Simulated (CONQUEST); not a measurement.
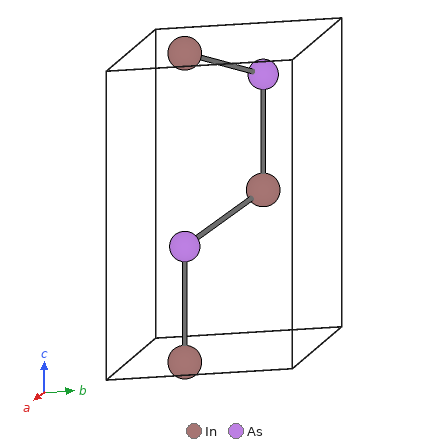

System: InAs, space group P6_3mc (No. 186). The picture shows the conventional cell.

The given structure:
```
CELL_PARAMETERS angstrom
4.31140 0.00000 0.00000
0.00000 7.08879 0.00000
0.00000 0.00000 7.46756
ATOMIC_POSITIONS crystal
In 0.00000 0.00059 0.66667
In 0.50000 0.00059 0.16667
In 0.00000 0.50059 0.33333
In 0.50000 0.50059 0.83333
As 0.00000 0.37491 0.66667
As 0.50000 0.37491 0.16667
As 0.00000 0.87491 0.33333
As 0.50000 0.87491 0.83333
```

Method: DFT in numerical atomic orbitals with pseudopotentials, no spin polarisation; energies at scaled volumes of the given cell, shape and fractions fixed, counted from the fit's minimum, third-order Birch-Murnaghan fit (CONQUEST 1.3). Level: PBEsol.

```json
{"setting": "k mesh", "value": "6×4×4"}
{"setting": "occupations", "value": "Fermi–Dirac"}
{"setting": "smearing width", "value": "0.05 eV"}
{"setting": "potentials", "value": "PseudoDojo NC PBEsol"}
{"setting": "program settings", "value": "basis DZP, grid points 48,72,72"}
```

Describe the result: the energy against volume. The volume takes the values 26.82, 27.39, 27.96, 28.53, 29.10, 29.67, 30.24 Å³/atom.

A third-order Birch–Murnaghan fit gives V0 = 28.46 Å³/atom, B0 = 56.5 GPa and B′ = 4.8. The energy is 18.69 meV/atom at volume 26.82 Å³/atom and 17.53 meV/atom at 30.24 Å³/atom; the lowest computed point is at volume 28.53 Å³/atom (−0.03 meV/atom).

```json
{"volume (Å³/atom)": "26.82", "energy (meV/atom)": "18.69"}
{"volume (Å³/atom)": "27.39", "energy (meV/atom)": "7.65"}
{"volume (Å³/atom)": "27.96", "energy (meV/atom)": "1.63"}
{"volume (Å³/atom)": "28.53", "energy (meV/atom)": "-0.03"}
{"volume (Å³/atom)": "29.10", "energy (meV/atom)": "2.47"}
{"volume (Å³/atom)": "29.67", "energy (meV/atom)": "8.42"}
{"volume (Å³/atom)": "30.24", "energy (meV/atom)": "17.53"}
```

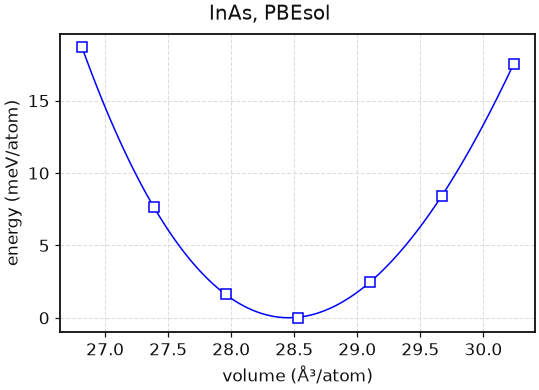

Note: shape and atomic fractions are frozen while scaling, which makes layered, chain and framework solids too stiff.

Timing: a run of the PBEsol equation of state behind this needed 21 min (wall time) on one thread of Intel Xeon Platinum 8259CL (Skylake/Cascade Lake). The host was shared with other jobs, which can slow a run.
